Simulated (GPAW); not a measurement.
The Se K edge of atom 1 in Se (Selenium, P3_221), with 2 Se at 2.32 Å (bent, 105°, site symmetry 2), was computed in 2 ways: full core hole (charged cell) and no core hole. Program and functional: GPAW, LDA, Gaussian full width 2.33 eV up to 4 eV, rising linearly to 3.5 eV at 25 eV; cells of 3 and 9 atoms (the run without a hole in the smaller).

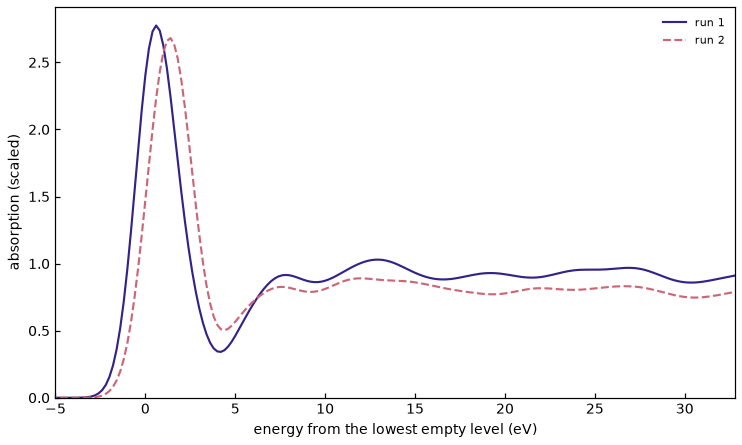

Each run is counted from its own lowest empty level or Fermi level and scaled to a mean of 1 over its first 20 eV.

Which run is which?

Run 1: full core hole (charged cell) (area from −2 to 6 eV 9.4, main maxima 0.6 eV (2.77), 13.0 eV (1.03) and 26.8 eV (0.97)). Run 2: no core hole (area from −2 to 6 eV 9.5, main maxima 1.4 eV (2.68), 12.0 eV (0.89) and 26.6 eV (0.83)). With each curve scaled to its own mean, the area from −2 to 6 eV with the hole is 9.4 against 9.5, and the centre of weight from −1 to 20 eV moves by +0.3 eV (first and strongest maxima below 20 eV: 1.4 eV (2.68) and 12.0 eV (0.89) without the hole, 0.6 eV (2.77) and 13.0 eV (1.03) with it), while the pattern of peaks shifts by -0.6 eV; the shape changes all the same, by 27 % r.m.s.

Wall times of the underlying runs (GPAW, LDA, Se, cutoff 430 eV), all on 4 MPI ranks of Arm Neoverse V2, shared host:

| run | atoms | k-mesh | spectrum's k-mesh | empty bands | core hole | wall time |
| --- | --- | --- | --- | --- | --- | --- |
| SCF | 3 | 7×7×5 | – | – | – | 15 s |
| core-level spectrum | 3 | 7×7×5 | 5×5×4 | 52 | – | 32 s |
| core-level spectrum | 9 | 3×3×3 | 3×3×3 | 148 | FCH | 90 s |

[Hosts, paths, dates, database ids (printed as entryN), source tags and the programs' standing remarks are cut or masked in the printed files.]

[Lists of maxima count a maximum above −3 eV only where it reaches 4 % of the highest in the window and stands out from its surroundings by 2 % of it (1.5 % where it reaches 55 %); shoulders and weaker maxima are passed over, and of the rest the first, up to two pre-edge ones and the few strongest are named.]
